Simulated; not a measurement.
Al6N5 (charge +3): single-point calculation

System: Al6N5 (defect cell, 11 atoms in the cell, total charge +3).
Method: DFT PBEsol, scalar-relativistic, plane waves, PAW, PAW set soft_1, no spin polarisation.

The structure derives from a Materials Project entry. Figures and captions count atoms from 1; the log counts them from 0 in places.

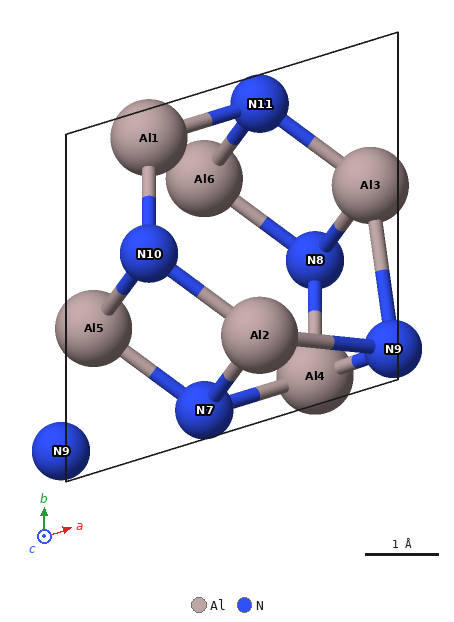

Fig. 1: The structure (ball-and-stick view of the cell of the calculation, along the c axis; atoms are numbered from 1 in the order of the input). Near neighbours in the crystal (not all of them lie inside the picture): Al has 4 N at 1.38 to 2.36 Å; Al has 5 N at 1.91 to 2.36 Å; Al has 3 N at 1.91 to 2.07 Å; N has 5 Al at 1.91 to 2.07 Å; N has 4 Al at 1.38 to 2.36 Å.

The input:
```yaml
crystal:
  lattice:
    - [-3.3014697842, 0.0, 4.1398709024]
    - [1.6507348921, -2.859156703, 4.1398709024]
    - [1.6507348921, 2.859156703, 4.1398709024]
  atoms:
    - { symbol: Al, position: [0.25, 0.9166666667, 0.5833333333] }
    - { symbol: Al, position: [0.5833333333, 0.25, 0.9166666667] }
    - { symbol: Al, position: [0.9166666667, 0.5833333333, 0.25] }
    - { symbol: Al, position: [0.75, 0.0833333333, 0.4166666667] }
    - { symbol: Al, position: [0.0833333333, 0.4166666667, 0.75] }
    - { symbol: Al, position: [0.4166666667, 0.75, 0.0833333333] }
    - { symbol: "N", position: [0.4166666667, 0.0833333333, 0.75] }
    - { symbol: "N", position: [0.75, 0.4166666667, 0.0833333333] }
    - { symbol: "N", position: [0.9849851686, 0.0925899856, 0.5387875771] }
    - { symbol: "N", position: [0.25, 0.5833333333, 0.9166666667] }
    - { symbol: "N", position: [0.5833333333, 0.9166666667, 0.25] }
total_charge: 3
basis:
  ecutwfc: 420
kpoints:
  mp_grid: { grid: [6, 6, 6] }
hamiltonian:
  xc: pbesol
  pseudopotentials: { kind: paw, paw: { folder: soft_1 } }
scf:
  occupations: { method: gaussian, width: 0.05 }
output:
  forces: true
  stress: true
  eigenvalues: true
  write_density: true
  write_potential: true
  elf: true
  volumetric_format: npy
```

Run on 4 threads of Arm Neoverse N1, 98 GiB of memory available, shared host.

Launch command:
```bash
dft run input.yaml --threads 4 --pin off --max-ram 8192MiB --backend cpu --events-out ev --progress --plain --runs-dir out
```

The program's output:
```
Warning: [file] the record states the generating functional pbe (its physics header spells it `PBE`), which answers neither for hamiltonian.xc's functional nor for the pbesol family's — results may be inconsistent (PPs are generated against a specific XC)
Warning: [file] the record states the generating functional pbe (its physics header spells it `PBE`), which answers neither for hamiltonian.xc's functional nor for the pbesol family's — results may be inconsistent (PPs are generated against a specific XC)
Engine: dft, aarch64-unknown-linux-gnu
Pseudopotentials: kind: paw
Pseudopotential: Al, paw, valence charge 3, recommended cutoff 420 eV (normal), [file]
Pseudopotential: N, paw, valence charge 5, recommended cutoff 420 eV (normal), [file]
Functional definition: PBEsol
  exchange = pbesol_x
  correlation = pbesol_c
Crystal: 11 atoms, lattice volume = 117.234 Å³
Basis set: ecut = 420 eV, 2275 PW (Γ), exchange–correlation on 72×72×72 points (8 copies of the dense FFT grid, shifted against one another)
Bands: 31, of which v1, the nominal top of the filled ones, is band 20 counted from 1 (19 counted from 0)
Symmetry: 1 space group operations
Space group: P1 (ITA 1), of the structure as read, at distance tolerance 4.9e-5 Å
k-points: 112 of 216 (time reversal used)
Non-local potential: Al, projectors of the file, l = 0: 2, l = 1: 2, l = 2: 1
Non-local potential: N, projectors of the file, l = 0: 2, l = 1: 2, l = 2: 1
PAW form: soft (Blöchl's): semilocal exchange-correlation on the pseudo side does not see the compensation charge
PAW frozen core: Al, regenerated for the run's functional, and the local potential with it (the file was generated under x = pbe(κ = 0.804, μ = 0.2195149727645171), c = pbe(β = 0.06672455060314922))
PAW frozen core: N, regenerated for the run's functional, and the local potential with it (the file was generated under x = pbe(κ = 0.804, μ = 0.2195149727645171), c = pbe(β = 0.06672455060314922))
PAW one-centre angular grid: Al, 110 points (default); XC on 64 Gauss nodes
PAW one-centre angular grid: N, 110 points (default); XC on 64 Gauss nodes
Initial density: superposition of atomic densities (chi_scale 0.1, normalization cell, long waves kept (reshape's long-wave potential 0.04 eV rms))
Initial wavefunctions: pseudopotential atomic-orbital guess
Functional: x = pbesol(κ = 0.804, μ = 0.12345679012345678), c = pbesol(β = 0.046)
SCF iter   1: F=—  HF=-5096.062767 eV  |F-HF|=—  |Δ(HF+E_count)|=         —  Δρ=2.29e-1  dr2=8.27e1  ethr=3.10e-3  ⟨swp⟩=6.3  Hψ=17322  notcnv=0  defer=120
preconditioner: auto → Resta (q_TF=auto, 2.281 Å⁻¹)  ε∞=3.2  [insulator: Δε(μ)=3.073 eV  Ē_g=14.587 eV  σ=0.050 eV  W_gap=1.00  n_scr=20 (ndim 8)  ℏωp=21.7 eV  f_vac=0.000  D(μ)=0.00/eV (n_scr^D=0)  ε∞_Penn≈3.2]
SCF iter   2: F=—  HF=-5071.995568 eV  |F-HF|=—  |Δ(HF+E_count)|=    2.41e1  Δρ=6.53e-2  dr2=2.59e0  ethr=3.10e-3  ⟨swp⟩=4.0  Hψ=10231  notcnv=0  defer=658
preconditioner: auto → Kerker (q_TF=auto, 2.281 Å⁻¹)  [metal: Δε(μ)=0.041 eV  Ē_g=11.876 eV  σ=0.050 eV  W_gap=0.42  n_scr=20 (ndim 8)  ℏωp=21.7 eV  f_vac=0.000  D(μ)=0.32/eV (n_scr^D=0)]
SCF iter   3: F=—  HF=-5071.354022 eV  |F-HF|=—  |Δ(HF+E_count)|=   6.42e-1  Δρ=3.33e-2  dr2=1.06e0  ethr=3.10e-3  ⟨swp⟩=3.3  Hψ=7192  notcnv=0  defer=601
SCF iter   4: F=—  HF=-5071.055308 eV  |F-HF|=—  |Δ(HF+E_count)|=   2.99e-1  Δρ=1.01e-2  dr2=7.67e-2  ethr=2.66e-3  ⟨swp⟩=2.1  Hψ=3509  notcnv=0  defer=601
SCF iter   5: F=—  HF=-5071.038970 eV  |F-HF|=—  |Δ(HF+E_count)|=   1.63e-2  Δρ=2.54e-3  dr2=8.63e-3  ethr=1.92e-4  ⟨swp⟩=3.1  Hψ=6019  notcnv=0  defer=603
SCF iter   6: F=—  HF=-5071.038488 eV  |F-HF|=—  |Δ(HF+E_count)|=   4.82e-4  Δρ=5.51e-4  dr2=5.64e-4  ethr=2.16e-5  ⟨swp⟩=1.3  Hψ=3340  notcnv=0  defer=603
SCF iter   7: F=—  HF=-5071.038424 eV  |F-HF|=—  |Δ(HF+E_count)|=   6.41e-5  Δρ=1.21e-4  dr2=2.84e-5  ethr=1.41e-6  ⟨swp⟩=2.0  Hψ=4842  notcnv=0  defer=603
SCF iter   8: F=—  HF=-5071.038408 eV  |F-HF|=—  |Δ(HF+E_count)|=   1.65e-5  Δρ=3.49e-5  dr2=2.26e-6  ethr=7.11e-8  ⟨swp⟩=2.0  Hψ=4996  notcnv=0  defer=603
SCF iter   9: F=-5071.038407 eV  HF=-5071.038407 eV  |F-HF|=3.17e-8  |Δ(HF+E_count)|=   3.93e-7  Δρ=6.49e-6  dr2=8.76e-8  ethr=2.50e-10  ⟨swp⟩=15.7  Hψ=30550  notcnv=0
SCF 1 converged in 9 iterations: F = -5071.038407 eV  dr2 = 8.76e-8
  greatest PAW one-centre occupation: 0.832 electrons in one spin orbital (limit 2), on the N atom at site 8 (counted from 0), in its partial waves of l = 0
SCF converged after 9 iterations
Free energy (F): -5071.038407 eV
Harris-Foulkes:  -5071.038407 eV  (|F-HF|=3.17e-8)
Internal energy: -5071.036699 eV  (E = F + TS)
E sigma→0 (E₀):  -5071.037553 eV
Entropy (-TS):   -0.001709 eV (-0.155 meV/atom)
Fermi energy:    7.397968 eV
--- Per-component energies (eV) ---
  E_band       = 70.628775
  E_kinetic    = 766.894982
  E_local      = -1183.341694  (includes V_loc(G=0)·N_el)
  E_nonlocal   = 232.176797
  E_hartree    = 450.932906
  E_xc         = -499.326060
  E_vxc        = -525.423076  (∫ρ·V_xc dr)
  E_paw        = -3356.011252  (= ΣΔE_a)
  E_vpaw       = -121.545974  (= ΣTr[D̂ρ^β])
  E_aug_tail   = 0.004179  (compensation charges beyond the density's cutoff)
  E_ewald      = -1482.621885
  E_core_change = 0.255328  (= ΣΔE_core)
  E_smearing   = -0.001709  (= −TS)
  E_closure    = 0.000000  (closes the sum)
  E_deformation_potential = 52.265890  (in the stress; not in F)
  Σ components = -5071.038407   (vs F -5071.038407, Δ=0.00e0)
--- Forces (eV/Å), atoms counted from 1 ---
  atom   1  Al   -20.45994151    11.79425874    12.77428571
  atom   2  Al    -0.36709135     0.65738598    -0.62189947
  atom   3  Al    -0.84948907    -0.08935959    -3.47266865
  atom   4  Al     3.18142727    -1.46394593    -4.99010892
  atom   5  Al    -0.11503866     2.46980488     1.69236521
  atom   6  Al    -1.88808672    -1.33920841     0.04563009
  atom   7  N      1.14076046    -0.63557717     0.09678370
  atom   8  N     -0.33697103    -0.93437990    -1.10325184
  atom   9  N     20.51618904   -12.11457600    -4.71496855
  atom  10  N      0.00783175     0.20472110     0.23170506
  atom  11  N     -0.82946639     1.45082003     0.06208665
  max |Σ_I F_I| component: 1.24e-4 eV/Å
--- Stress (GPa, compression-positive) ---
       56.110979     -18.072331     -24.368011
      -18.072305      35.344924       9.232023
      -24.368007       9.232028      37.015239
  P = ⅓ Tr σ = 42.8237 GPa (428.237 kbar)
--- Band table (eV; the first three rows and the last of 112) ---
  k-point 0: bands = ["-7.9916", "-5.8677", "-5.7881", "-5.5055", "-5.0137", "1.8936", "2.0040", "2.2806", "2.4111", "2.8758", "2.9674", "3.3317", "4.3658", "4.6759", "4.8126", "5.5920", "6.3904", "6.5571", "7.0066", "7.4540", "7.6154", "10.7648", "11.6518", "12.4116", "13.7859", "14.3306", "14.8424", "15.4456", "16.3389", "16.7609", "16.8438"]
  k-point 1: bands = ["-7.8857", "-6.1284", "-5.7413", "-5.4369", "-5.0434", "1.7548", "2.0032", "2.0739", "2.3323", "2.8297", "3.2329", "3.7793", "4.5528", "4.8053", "5.0693", "5.4521", "5.9420", "6.8037", "6.9032", "7.3896", "7.6189", "10.6205", "11.7137", "12.2470", "13.8968", "14.2204", "14.9997", "15.5318", "16.1193", "16.3170", "16.8636"]
  k-point 2: bands = ["-7.5862", "-6.5820", "-5.7526", "-5.3597", "-5.0910", "1.4764", "1.6973", "2.0473", "2.5061", "3.0658", "3.6383", "4.2598", "4.5314", "4.7571", "5.3443", "5.5067", "6.1019", "6.5821", "6.9250", "7.2349", "7.5443", "10.4643", "11.7763", "12.2813", "13.4555", "13.8241", "15.2101", "15.4481", "15.6524", "16.1323", "16.6667"]
  k-point 111: bands = ["-7.0111", "-6.4947", "-5.9235", "-5.7979", "-5.6017", "1.2493", "2.2891", "2.3145", "3.0874", "3.2332", "3.5786", "3.7611", "5.1484", "5.3613", "5.5423", "5.6895", "5.7737", "5.9098", "6.3549", "6.6687", "8.4361", "10.4129", "11.2422", "11.8611", "13.3446", "13.8976", "15.1312", "15.5509", "15.8927", "16.3536", "16.4907"]
```

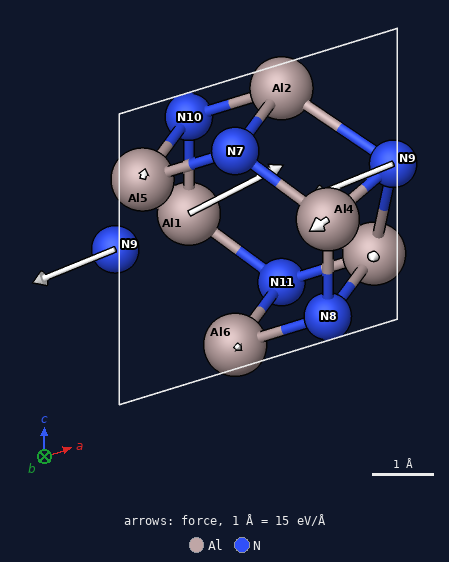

Fig. 2: Forces on the atoms as white arrows (ball-and-stick view of the cell of the calculation, along the b axis; atoms are numbered from 1 in the order of the input); the smallest are left out. The largest act on Al1 (26.85 eV/Å); N9 (24.29 eV/Å). The geometry is not a stationary point of this energy.

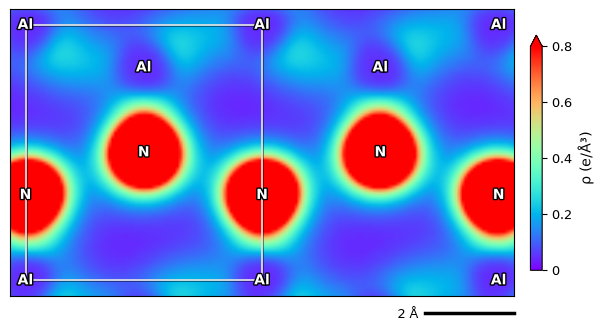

Fig. 3: Valence pseudo-density on the (101) plane of the calculation cell. Atoms in the plane: Al and N. Away from the nuclei the density in this plane falls to 0.04 e/Å³ at its lowest. In a PAW calculation such maps are meaningful between the atoms, not at the nuclei.

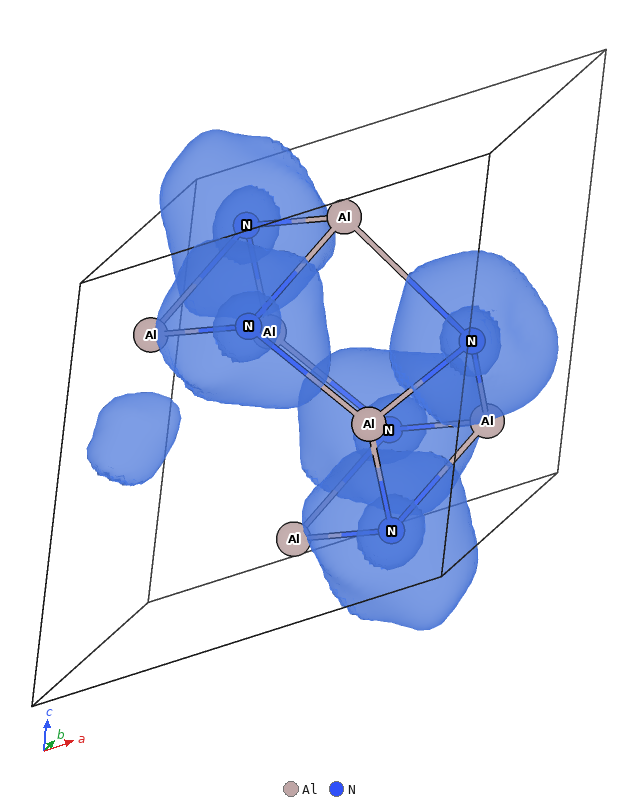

Fig. 4: Isosurface of the ELF at 0.65 (blue), seen slightly off an axis. Only the valence region is drawn (cores and ρ < 0.01 e/Å³ removed). Sticks mark near contacts. The outline is the calculation cell. Along the contacts the grid gives the following. Al–N (1.38 Å): the ELF is about 0.85 at the midpoint.

Results in brief:

```json
{"quantity": "outcome", "value": "converged"}
{"quantity": "electrons treated", "value": "40"}
{"quantity": "free energy", "value": "−5071.0384 eV"}
{"quantity": "Fermi energy", "value": "7.398 eV"}
{"quantity": "gap on the k-point mesh", "value": "none (metallic)"}
{"quantity": "pressure", "value": "42.82 GPa"}
{"quantity": "largest force (length of the vector)", "value": "26.850 eV/Å"}
{"quantity": "wall time", "value": "28 s (CPU time 1.8 min)"}
{"quantity": "peak memory", "value": "0.6 GiB"}
```

The program warns: the PAW datasets were made with another functional.
